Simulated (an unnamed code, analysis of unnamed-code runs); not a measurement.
# Fe_Al (0) in a 64-atom cell of AlP (F-43m)

Wanted: the geometry of Fe_Al at charge 0 in AlP (F-43m), and the states that it brings. We take a cell of 64 host atoms with 1 Al taken out and 1 Fe put in.

Main program and level: unnamed code; plane-wave PAW DFT, PBE+U (4 eV); relaxation and single points of a defect supercell.

In doubt: warnings of the run leave room for a lower electronic state, so energies may not be the lowest and differences between runs may mislead.

## (1) The structure

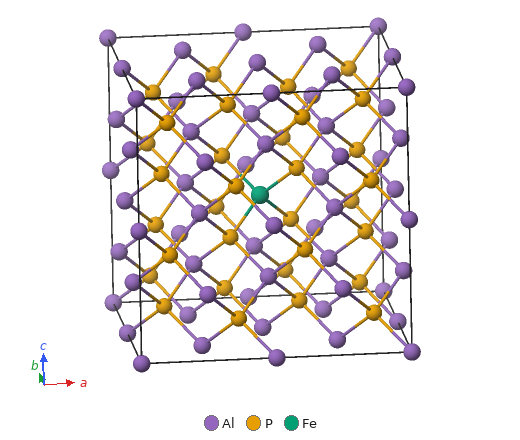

The starting structure, seen slightly off an axis (aluminium purple, phosphorus orange, iron teal). Bonds to atoms that aren't drawn are left out. Some periodic images of atoms are drawn too.

The cell holds 64 atoms: 31 Al, 32 P and 1 Fe. Cell: a = 11.014 Å, b = 11.014 Å, c = 11.014 Å, α = 90.0°, β = 90.0°, γ = 90.0°. It derives from AlP (space group F-43m). Nearest the centre at fractional (0.500, 0.500, 0.500): Fe57 at 0.00 Å, P8 at 2.38 Å, P46 at 2.38 Å, P31 at 2.38 Å, P53 at 2.38 Å, Al58 at 3.89 Å, Al60 at 3.89 Å, Al59 at 3.89 Å.

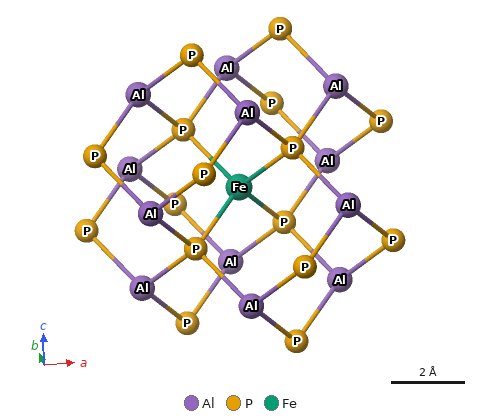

The atoms within 5 Å of the centre.

Screening for the image-charge correction: ε∞ = 8.12, ε0 = 10.38, computed on the host (DFPT, PBE).

The cell's shortest repeat is 11.0 Å.

Spin is on, and the cell's moment is fixed at 3 μB.

## (2) Relaxing the atoms, PBE+U (4 eV)

Random displacements of about 0.05 Å break the site symmetry at the start, so that the relaxation can reach a distorted minimum if there is one. Forces are taken at the zone centre alone. The moment is locked at 3 μB to get this spin state; other moments, where tried, are runs of their own.

q0_M3.relax_smeared/input.yaml

```yaml
crystal:
  lattice:
    - [11.01445075, 0.0, 0.0]
    - [0.0, 0.0, -11.01445075]
    - [0.0, 11.01445075, 0.0]
  atoms:
    - { symbol: Al, position: [0.0, 0.0, 0.0] }
    - { symbol: Al, position: [0.0, 0.25, 0.25] }
    - { symbol: Al, position: [0.25, 0.0, 0.25] }
    - { symbol: Al, position: [0.25, 0.25, 0.0] }
    - { symbol: P, position: [0.125, 0.125, 0.375] }
    - { symbol: P, position: [0.125, 0.375, 0.125] }
    - { symbol: P, position: [0.375, 0.125, 0.125] }
    - { symbol: P, position: [0.375, 0.375, 0.375] }
    - { symbol: Al, position: [0.0, 0.0, 0.5] }
    - { symbol: Al, position: [0.0, 0.25, 0.75] }
    - { symbol: Al, position: [0.25, 0.0, 0.75] }
    - { symbol: Al, position: [0.25, 0.25, 0.5] }
    - { symbol: P, position: [0.125, 0.125, 0.875] }
    - { symbol: P, position: [0.125, 0.375, 0.625] }
    - { symbol: P, position: [0.375, 0.125, 0.625] }
    - { symbol: P, position: [0.375, 0.375, 0.875] }
    - { symbol: Al, position: [0.0, 0.5, 0.0] }
    - { symbol: Al, position: [0.0, 0.75, 0.25] }
    - { symbol: Al, position: [0.25, 0.5, 0.25] }
    - { symbol: Al, position: [0.25, 0.75, 0.0] }
    - { symbol: P, position: [0.125, 0.625, 0.375] }
    - { symbol: P, position: [0.125, 0.875, 0.125] }
    - { symbol: P, position: [0.375, 0.625, 0.125] }
    - { symbol: P, position: [0.375, 0.875, 0.375] }
    - { symbol: Al, position: [0.0, 0.5, 0.5] }
    - { symbol: Al, position: [0.0, 0.75, 0.75] }
    - { symbol: Al, position: [0.25, 0.5, 0.75] }
    - { symbol: Al, position: [0.25, 0.75, 0.5] }
    - { symbol: P, position: [0.125, 0.625, 0.875] }
    - { symbol: P, position: [0.125, 0.875, 0.625] }
    - { symbol: P, position: [0.375, 0.625, 0.625] }
    - { symbol: P, position: [0.375, 0.875, 0.875] }
    - { symbol: Al, position: [0.5, 0.0, 0.0] }
    - { symbol: Al, position: [0.5, 0.25, 0.25] }
    - { symbol: Al, position: [0.75, 0.0, 0.25] }
    - { symbol: Al, position: [0.75, 0.25, 0.0] }
    - { symbol: P, position: [0.625, 0.125, 0.375] }
    - { symbol: P, position: [0.625, 0.375, 0.125] }
    - { symbol: P, position: [0.875, 0.125, 0.125] }
    - { symbol: P, position: [0.875, 0.375, 0.375] }
    - { symbol: Al, position: [0.5, 0.0, 0.5] }
    - { symbol: Al, position: [0.5, 0.25, 0.75] }
    - { symbol: Al, position: [0.75, 0.0, 0.75] }
    - { symbol: Al, position: [0.75, 0.25, 0.5] }
    - { symbol: P, position: [0.625, 0.125, 0.875] }
    - { symbol: P, position: [0.625, 0.375, 0.625] }
    - { symbol: P, position: [0.875, 0.125, 0.625] }
    - { symbol: P, position: [0.875, 0.375, 0.875] }
    - { symbol: Al, position: [0.5, 0.5, 0.0] }
    - { symbol: Al, position: [0.5, 0.75, 0.25] }
    - { symbol: Al, position: [0.75, 0.5, 0.25] }
    - { symbol: Al, position: [0.75, 0.75, 0.0] }
    - { symbol: P, position: [0.625, 0.625, 0.375] }
    - { symbol: P, position: [0.625, 0.875, 0.125] }
    - { symbol: P, position: [0.875, 0.625, 0.125] }
    - { symbol: P, position: [0.875, 0.875, 0.375] }
    - { symbol: Fe, position: [0.5, 0.5, 0.5], spin: 3.0 }
    - { symbol: Al, position: [0.5, 0.75, 0.75] }
    - { symbol: Al, position: [0.75, 0.5, 0.75] }
    - { symbol: Al, position: [0.75, 0.75, 0.5] }
    - { symbol: P, position: [0.625, 0.625, 0.875] }
    - { symbol: P, position: [0.625, 0.875, 0.625] }
    - { symbol: P, position: [0.875, 0.625, 0.625] }
    - { symbol: P, position: [0.875, 0.875, 0.875] }
  host:
    repeats: [2, 2, 2]
    atoms:
      - { symbol: Al, position: [0.0, 0.0, 0.0] }
      - { symbol: Al, position: [0.0, 0.5, 0.5] }
      # ... 6 more atoms of the perfect host
basis:
  ecutwfc: 420
  xc_grid: 2
hamiltonian:
  xc: pbe
  hubbard: { sites: [{ species: Fe, l: d, u_eff: 4.0 }] }
kpoints:
  mp_grid: { grid: [1, 1, 1] }
magnetization:
  spin_polarized: true
  initial_magnetization: 3
  spin_locking: { lock_magnetization: hard }
scf:
  occupations: { method: fermi_dirac, width: 0.01 }
  max_iter: 60
output:
  forces: true
  charged_corrections:
    epsilon: 8.12
    static_epsilon: 10.38
    defect_position: [0.5, 0.5, 0.5]
relax:
  f_tol: 0.01
  max_steps: 80
  random_displacement: { amplitude: 0.05, seed: 4412 }
checkpoint:
  write: "../q0_M3.relax_smeared.run"
  compress: false
  write_wavefunctions: true
  write_every: 100000
```

Started as:

```sh
> dft run input.yaml --threads 4 --pin off --max-ram 7536MiB --backend cpu --events-out ev --progress --plain --runs-dir out
```

Numbers of over 12 decimals in the logs are rounded to 6 here.

Output:

```text
[... repeated set-up lines and file paths are left out, and long positions are rounded to six places ...]
Al: projections on atomic orbitals take those of the free atom [Ne] 3s2 3p1, of charge +0.00 (hamiltonian.pseudopotentials.projection_atoms); the dataset's partial waves leave at most 3.3e-8 of an orbital's norm unspanned inside its sphere
P: projections on atomic orbitals take those of the free atom [Ne] 3s2 3p3, of charge +0.00 (hamiltonian.pseudopotentials.projection_atoms); the dataset's partial waves leave at most 1.0e-7 of an orbital's norm unspanned inside its sphere
Fe: projections on atomic orbitals take those of the free atom [Ne] 3s2 3p6 3d6 4s2, of charge +0.00 (hamiltonian.pseudopotentials.projection_atoms); the dataset's partial waves leave at most 1.1e-6 of an orbital's norm unspanned inside its sphere
Engine: dft, aarch64-unknown-linux-gnu
Pseudopotentials: kind: paw
Pseudopotential: Al, paw, valence charge 3, recommended cutoff 420 eV (normal), Al.paw
Pseudopotential: P, paw, valence charge 5, recommended cutoff 420 eV (normal), P.paw
Pseudopotential: Fe, paw, valence charge 16, recommended cutoff 420 eV (normal), Fe.paw
Functional definition: PBE
  parameter kappa = 0.804
  parameter beta = 0.066725
  exchange = pbe_x(kappa = kappa, mu = beta*pi^2/3)
  correlation = pbe_c(beta = beta)
Crystal: 64 atoms, lattice volume = 1336.253 Å³
Basis set: ecut = 420 eV, 26001 PW (Γ), exchange–correlation on 150×150×150 points (8 copies of the dense FFT grid, shifted against one another)
Bands: 200, of which v1, the nominal top of the filled ones, is band 135 counted from 1 (134 counted from 0)
Symmetry: 1 space group operations
k-points: 1
Non-local potential: Al, projectors of the file, l = 0: 2, l = 1: 2, l = 2: 1
Non-local potential: P, projectors of the file, l = 0: 2, l = 1: 2, l = 2: 2
Non-local potential: Fe, projectors of the file, l = 0: 3, l = 1: 2, l = 2: 3, l = 3: 1
PAW form: soft (Blöchl's): semilocal exchange-correlation on the pseudo side does not see the compensation charge
PAW one-centre angular grid: Al, 110 points (default); XC on 64 Gauss nodes
PAW one-centre angular grid: P, 110 points (default); XC on 64 Gauss nodes
PAW one-centre angular grid: Fe, 590 points (default); XC on 64 Gauss nodes
Initial density: superposition of atomic densities (chi_scale 0.1, normalization cell)
Starting moments: Σ|m| = 3 μB on 1 of 64 sites
Initial wavefunctions: pseudopotential atomic-orbital guess
Functional: x = pbe(κ = 0.804, μ = 0.219515), c = pbe(β = 0.066725)
SCF iter   1: F=—  HF=-45367.188023 eV  |F-HF|=—  |Δ(HF+E_count)|=         —  Δρ=2.40e-2 (↑2.39e-2 ↓2.40e-2)  dr2=4.25e1  dr2_m=2.41e-1  M=3.000 μB ∫|m|=3.828 μB  β_m=0.30  ethr=3.10e-3  ⟨swp⟩=9.0  Hψ=2195  notcnv=0  defer=75
preconditioner: auto → Kerker (q_TF=auto, 2.089 Å⁻¹)  [metal: Δε(μ)=0.007 eV  Ē_g=8.589 eV  σ=0.010 eV  W_gap=0.17  n_scr=202 (ndim 8)  ℏωp=16.4 eV  f_vac=0.000  D(μ)=82.66/eV (n_scr^D=846)]
spin=Collinear: Kerker preconditioning applied to the charge; magnetization (m = ρ↑ − ρ↓) channel mixes plain (no charge-response kernel on spin).
SCF iter   2: F=—  HF=-45361.802116 eV  |F-HF|=—  |Δ(HF+E_count)|=    5.39e0  Δρ=2.01e-2 (↑1.76e-2 ↓2.01e-2)  dr2=2.31e1  dr2_m=3.65e-1  M=3.000 μB ∫|m|=4.032 μB  β_m=0.65  ethr=3.10e-3  ⟨swp⟩=3.0  Hψ=730  notcnv=0  defer=105
SCF iter   3: F=—  HF=-45358.014172 eV  |F-HF|=—  |Δ(HF+E_count)|=    3.79e0  Δρ=2.25e-2 (↑1.09e-2 ↓2.25e-2)  dr2=1.49e1  dr2_m=5.18e-1  M=3.000 μB ∫|m|=3.659 μB  β_m=0.54  ethr=3.10e-3  ⟨swp⟩=3.5  Hψ=660  notcnv=0  defer=105
SCF iter   4: F=—  HF=-45357.136375 eV  |F-HF|=—  |Δ(HF+E_count)|=   8.78e-1  Δρ=9.53e-3 (↑8.54e-3 ↓9.53e-3)  dr2=3.97e0  dr2_m=5.89e-2  M=3.000 μB ∫|m|=4.144 μB  β_m=0.43  ethr=3.10e-3  ⟨swp⟩=3.0  Hψ=825  notcnv=0  defer=120
SCF iter   5: F=—  HF=-45356.763477 eV  |F-HF|=—  |Δ(HF+E_count)|=   3.73e-1  Δρ=4.45e-3 (↑1.72e-3 ↓4.45e-3)  dr2=3.15e-1  dr2_m=4.26e-2  M=3.000 μB ∫|m|=4.147 μB  β_m=0.71  ethr=1.47e-3  ⟨swp⟩=3.5  Hψ=741  notcnv=0  defer=120
SCF iter   6: F=—  HF=-45356.930585 eV  |F-HF|=—  |Δ(HF+E_count)|=   1.67e-1  Δρ=1.73e-3 (↑9.46e-4 ↓1.73e-3)  dr2=6.71e-2  dr2_m=6.95e-3  M=3.000 μB ∫|m|=4.210 μB  β_m=0.81  ethr=1.17e-4  ⟨swp⟩=2.5  Hψ=561  notcnv=0  defer=120
SCF iter   7: F=—  HF=-45356.981525 eV  |F-HF|=—  |Δ(HF+E_count)|=         —  Δρ=9.00e-4 (↑9.00e-4 ↓5.33e-4)  dr2=3.04e-2  dr2_m=3.22e-3  M=3.000 μB ∫|m|=4.266 μB  β_m=0.81  ethr=2.49e-5  ⟨swp⟩=4.5  Hψ=658  notcnv=0  defer=120
Mixer restart at iter 7: flushing history
SCF iter   8: F=—  HF=-45356.990079 eV  |F-HF|=—  |Δ(HF+E_count)|=   8.55e-3  Δρ=1.13e-3 (↑1.13e-3 ↓5.61e-4)  dr2=6.27e-2  dr2_m=3.52e-3  M=3.000 μB ∫|m|=4.224 μB  β_m=0.62  ethr=1.13e-5  ⟨swp⟩=5.0  Hψ=575  notcnv=0  defer=120
Mixer restart at iter 8: flushing history
SCF iter   9: F=—  HF=-45355.806315 eV  |F-HF|=—  |Δ(HF+E_count)|=         —  Δρ=4.41e-4 (↑2.52e-4 ↓4.41e-4)  dr2=2.32e-3  dr2_m=5.27e-4  M=3.000 μB ∫|m|=4.231 μB  β_m=1.00  ethr=1.13e-5  ⟨swp⟩=5.0  Hψ=840  notcnv=0  defer=120
Mixer restart at iter 9: flushing history
SCF iter  10: F=—  HF=-45356.988723 eV  |F-HF|=—  |Δ(HF+E_count)|=    1.18e0  Δρ=8.15e-4 (↑5.27e-4 ↓8.15e-4)  dr2=1.96e-2  dr2_m=3.76e-4  M=3.000 μB ∫|m|=4.216 μB  β_m=0.62  ethr=1.86e-5  ⟨swp⟩=4.0  Hψ=832  notcnv=0  defer=119
SCF iter  11: F=—  HF=-45356.994804 eV  |F-HF|=—  |Δ(HF+E_count)|=   6.08e-3  Δρ=1.11e-3 (↑1.03e-3 ↓1.11e-3)  dr2=6.25e-2  dr2_m=3.69e-4  M=3.000 μB ∫|m|=4.253 μB  β_m=0.40  ethr=7.28e-6  ⟨swp⟩=3.5  Hψ=748  notcnv=0  defer=119  recentre
SCF iter  12: F=—  HF=-45356.985747 eV  |F-HF|=—  |Δ(HF+E_count)|=   9.06e-3  Δρ=1.71e-4 (↑4.78e-5 ↓1.71e-4)  dr2=2.57e-4  dr2_m=7.06e-5  M=3.000 μB ∫|m|=4.232 μB  β_m=0.72  ethr=7.28e-6  ⟨swp⟩=3.5  Hψ=572  notcnv=0  defer=119
SCF iter  13: F=—  HF=-45356.985933 eV  |F-HF|=—  |Δ(HF+E_count)|=   1.87e-4  Δρ=5.29e-5 (↑2.46e-5 ↓5.29e-5)  dr2=4.44e-5  dr2_m=1.03e-5  M=3.000 μB ∫|m|=4.236 μB  β_m=0.77  ethr=9.55e-8  ⟨swp⟩=3.0  Hψ=693  notcnv=0  defer=119
SCF iter  14: F=—  HF=-45356.986081 eV  |F-HF|=—  |Δ(HF+E_count)|=         —  Δρ=9.16e-5 (↑1.05e-5 ↓9.16e-5)  dr2=2.67e-5  dr2_m=2.80e-5  M=3.000 μB ∫|m|=4.238 μB  β_m=1.00  ethr=1.65e-8  ⟨swp⟩=2.5  Hψ=584  notcnv=0  defer=119
Mixer restart at iter 14: flushing history
SCF iter  15: F=—  HF=-45355.992031 eV  |F-HF|=—  |Δ(HF+E_count)|=         —  Δρ=1.94e-3 (↑1.72e-5 ↓1.94e-3)  dr2=1.52e-2  dr2_m=1.15e-2  M=3.000 μB ∫|m|=4.230 μB  ethr=1.86e-5  ⟨swp⟩=3.0  Hψ=489  notcnv=0  defer=119
Mixer restart at iter 15: flushing history
[...]
SCF 1 converged in 40 iterations: F = -45356.985504 eV  dr2 = 1.79e-7
  greatest PAW one-centre occupation: 1.003 electrons in one spin orbital (limit 2), on the Fe atom at site 56 (counted from 0), in its partial waves of l = 1
relax step   1: F+E_penalty+E_count = -45356.98550448 eV  Δ(F+E_penalty+E_count) = +0.000e0 eV  max|allowed force component| = 9.646e-1 eV/Å  Δτ_max = 0.0000 Å  (40 SCF iters, dr2 threshold 2.50e-6 eV, accepted)
[... the SCF cycles and remarks between the steps are left out from here to the last step ...]
relax step   2: F+E_penalty+E_count = -45357.85853155 eV  Δ(F+E_penalty+E_count) = -8.730e-1 eV  max|allowed force component| = 3.530e-1 eV/Å  Δτ_max = 0.0639 Å  (15 SCF iters, accepted)
relax step   3: F+E_penalty+E_count = -45357.76137113 eV  Δ(F+E_penalty+E_count) = +9.716e-2 eV  max|allowed force component| = 6.400e-1 eV/Å  Δτ_max = 0.2000 Å  (40 SCF iters, rejected (line search))
relax step   4: F+E_penalty+E_count = -45357.95659985 eV  Δ(F+E_penalty+E_count) = -9.807e-2 eV  max|allowed force component| = 7.691e-2 eV/Å  Δτ_max = 0.0400 Å  (31 SCF iters, accepted)
relax step   5: F+E_penalty+E_count = -45357.93981174 eV  Δ(F+E_penalty+E_count) = +1.679e-2 eV  max|allowed force component| = 1.583e-1 eV/Å  Δτ_max = 0.0554 Å  (19 SCF iters, rejected (line search))
relax step   6: F+E_penalty+E_count = -45357.95930374 eV  Δ(F+E_penalty+E_count) = -2.704e-3 eV  max|allowed force component| = 1.629e-2 eV/Å  Δτ_max = 0.0113 Å  (19 SCF iters, accepted)
SCF iter   1: F=—  HF=-45357.960132 eV  |F-HF|=—  |Δ(HF+E_count)|=         —  Δρ=1.05e-4 (↑1.05e-4 ↓9.29e-5)  dr2=4.47e-4  dr2_m=3.79e-5  M=3.000 μB ∫|m|=4.461 μB  β_m=0.30  ethr=6.23e-7  ⟨swp⟩=5.5  Hψ=938  notcnv=0  defer=119
SCF iter   2: F=—  HF=-45357.959484 eV  |F-HF|=—  |Δ(HF+E_count)|=   6.48e-4  Δρ=6.44e-5 (↑5.20e-5 ↓6.44e-5)  dr2=1.13e-4  dr2_m=1.21e-5  M=3.000 μB ∫|m|=4.462 μB  β_m=0.44  ethr=1.66e-7  ⟨swp⟩=1.5  Hψ=461  notcnv=0  defer=119
SCF iter   3: F=—  HF=-45357.959479 eV  |F-HF|=—  |Δ(HF+E_count)|=   4.60e-6  Δρ=2.63e-5 (↑2.10e-5 ↓2.63e-5)  dr2=1.78e-5  dr2_m=2.07e-6  M=3.000 μB ∫|m|=4.462 μB  β_m=0.57  ethr=4.21e-8  ⟨swp⟩=2.0  Hψ=485  notcnv=0  defer=119
SCF iter   4: F=—  HF=-45357.959482 eV  |F-HF|=—  |Δ(HF+E_count)|=   2.38e-6  Δρ=6.09e-6 (↑6.09e-6 ↓6.09e-6)  dr2=1.68e-6  dr2_m=5.17e-8  M=3.000 μB ∫|m|=4.461 μB  β_m=0.62  ethr=6.61e-9  ⟨swp⟩=2.0  Hψ=551  notcnv=0  defer=119
SCF iter   5: F=—  HF=-45357.959482 eV  |F-HF|=—  |Δ(HF+E_count)|=   3.16e-7  Δρ=7.12e-6 (↑5.22e-6 ↓7.12e-6)  dr2=1.87e-6  dr2_m=4.36e-8  M=3.000 μB ∫|m|=4.462 μB  β_m=0.62  ethr=6.26e-10  ⟨swp⟩=3.0  Hψ=625  notcnv=0  defer=119
SCF iter   6: F=-45357.959482 eV  HF=-45357.959482 eV  |F-HF|=7.70e-8  |Δ(HF+E_count)|=   7.00e-8  Δρ=2.60e-6 (↑1.02e-6 ↓2.60e-6)  dr2=5.42e-8  dr2_m=2.29e-8  M=3.000 μB ∫|m|=4.462 μB  ethr=3.72e-11  ⟨swp⟩=3.5  Hψ=1394  notcnv=0
SCF 7 converged in 6 iterations: F = -45357.959482 eV  dr2 = 5.42e-8
relax step   7: F+E_penalty+E_count = -45357.95948204 eV  Δ(F+E_penalty+E_count) = -1.783e-4 eV  max|allowed force component| = 7.399e-3 eV/Å  Δτ_max = 0.0024 Å  (6 SCF iters, accepted)
NSCF: frozen V_eff on 1 k-points
the band table was solved once a step of the walk had ended and its energy, with any forces and stress, was formed, with the checks that follow a solve (2066 applications of the Hamiltonian). They found nothing against the state; [...]
SCF converged after 6 iterations
Stability checked in part: among states of this total moment the steps that led to this state did not find it unstable. No probe was made; neither looks for a lower state of another moment (fixed_total_moment; see scf.lower_state_search)
Magnetization: 3.0000 μB (136.0000 up, 133.0000 down)
Absolute magnetization: 4.4665 μB (∫|ρ↑−ρ↓|, with the PAW one-centre terms)
Spin contamination: 0.7311 ħ² per cell (⟨S²⟩ above its minimum at these occupations)
Per-site moments (μB) at R_I (Å): [(-0.000599467, 0.983471), (-0.000391931, 0.982020), (-0.000505462, 0.982492), [... 61 left out ...]
Free energy (F): -45357.959482 eV
Harris-Foulkes:  -45357.959482 eV  (|F-HF|=7.70e-8)
Internal energy: -45357.955126 eV  (E = F + TS)
E sigma→0 (E₀):  -45357.957304 eV
Entropy (-TS):   -0.004356 eV (-0.068 meV/atom)
Fermi energy:    5.127730 (↑ 5.127730, ↓ 5.674785) eV
--- Per-component energies (eV) ---
  E_band       = -311.048718
  E_kinetic    = 3309.690990
  E_local      = -7303.814894  (includes V_loc(G=0)·N_el)
  E_nonlocal   = 1636.673476
  E_hartree    = 2855.164489
  E_xc         = -3317.310157
  E_vxc        = -2991.398431  (∫ρ·V_xc dr)
  E_hubbard    = 1.107755  (on-site DFT+U / exact-exchange correction)
  E_vhub       = -10.565066  (the Hubbard potential's part of the band-sum identity)
  E_paw        = -34081.328445  (= ΣΔE_a)
  E_vpaw       = -661.957376  (= ΣTr[D̂ρ^β])
  E_aug_tail   = 0.000882  (compensation charges beyond the density's cutoff)
  E_ewald      = -8458.139222
  E_smearing   = -0.004356  (= −TS)
  E_closure    = -0.000000  (closes the sum)
  Σ components = -45357.959482   (vs F -45357.959482, Δ=0.00e0)
--- Forces (eV/Å), atoms counted from 1 ---
  atom   1  Al     0.00118962     0.00022132    -0.00001206
  atom   2  Al     0.00077154    -0.00125468     0.00029350
  [... 5 atoms left out ...]
  atom   8  P     -0.00266194     0.00013250     0.00211269
  [... 3 atoms left out ...]
  atom  12  Al     0.00255348     0.00141655     0.00064799
  [... 6 atoms left out ...]
  atom  19  Al     0.00220582     0.00018423    -0.00236960
  [... 7 atoms left out ...]
  atom  27  Al     0.00238982     0.00034005     0.00377514
  [... 3 atoms left out ...]
  atom  31  P     -0.00189655    -0.00137442    -0.00299108
  [... 10 atoms left out ...]
  atom  42  Al     0.00550864    -0.00035810     0.00038153
  [... 1 atom left out ...]
  atom  44  Al     0.00106945     0.00249887     0.00067863
  [... 1 atom left out ...]
  atom  46  P     -0.00739849    -0.00115452     0.00180259
  [... 6 atoms left out ...]
  atom  53  P     -0.00699964     0.00057716    -0.00400009
  [... 3 atoms left out ...]
  atom  57  Fe     0.00541577     0.00166121     0.00151014
  [... 7 atoms left out ...]
  max |Σ_I F_I| component: 2.38e-5 eV/Å
--- Band table (eV) ---
  k-point 0 ↑: bands = ["-83.8110", "-50.8235", "-49.4410", "-49.2573", [... 192 left out ...] "10.8876", "10.8877", "10.8879", "10.8966"]
  k-point 0 ↓: bands = ["-80.0254", "-46.4946", "-46.0303", "-45.9013", [... 192 left out ...] "10.8832", "10.8835", "10.8844", "10.8935"]
Occupation matrices written to <dir>
--- The result so far, ahead of a search for a lower minimum behind the relaxation; the run's own can be another ---
--- Relaxed structure (7 steps of the walk, 5 accepted, 0 SCFs on fresh bases) ---
  F+E_penalty+E_count = -45357.95948204 eV   max|allowed force component| = 7.399e-3 eV/Å
  atoms:
    - { symbol: Al, position: [-0.000116, 0.000120, -0.000588] }
    - { symbol: Al, position: [3.1290573467526463e-5, 0.249901, 0.248629] }
    [... 5 atoms left out ...]
    - { symbol: P, position: [0.371577, 0.373032, 0.376345] }
    [... 3 atoms left out ...]
    - { symbol: Al, position: [0.247879, 0.248443, 0.498511] }
    [... 6 atoms left out ...]
    - { symbol: Al, position: [0.249973, 0.499681, 0.251269] }
    [... 7 atoms left out ...]
    - { symbol: Al, position: [0.249923, 0.500636, 0.747647] }
    [... 3 atoms left out ...]
    - { symbol: P, position: [0.371519, 0.627051, 0.622558] }
    [... 10 atoms left out ...]
    - { symbol: Al, position: [0.500287, 0.251356, 0.746849] }
    [... 1 atom left out ...]
    - { symbol: Al, position: [0.751922, 0.248371, 0.500045] }
    [... 1 atom left out ...]
    - { symbol: P, position: [0.628628, 0.373085, 0.622462] }
    [... 6 atoms left out ...]
    - { symbol: P, position: [0.628709, 0.627011, 0.376314] }
    [... 3 atoms left out ...]
    - { symbol: Fe, position: [0.499851, 0.500236, 0.499377] }
    [... 71 atoms left out ...]
```

Wall time 5.1 min (4 threads of Arm Neoverse V1, shared host); peak memory 1.9 GiB.

(Continued in part 2 of 2.)

[Logs are printed without paths, hosts, clocks, repeated set-up lines and the standing remarks that a program may print on its own settings, such as how far it seeks lower states.]

[Hosts, paths, dates, database ids (printed as entryN), source tags and the programs' standing remarks are cut or masked in the printed files.]

[A defect's name tells the site on which it was built; relaxed atoms can leave that site.]

[For some hosts the program warned that the k-mesh of the response run may be too coarse for force constants and the static dielectric constant; such warnings are not shown here.]
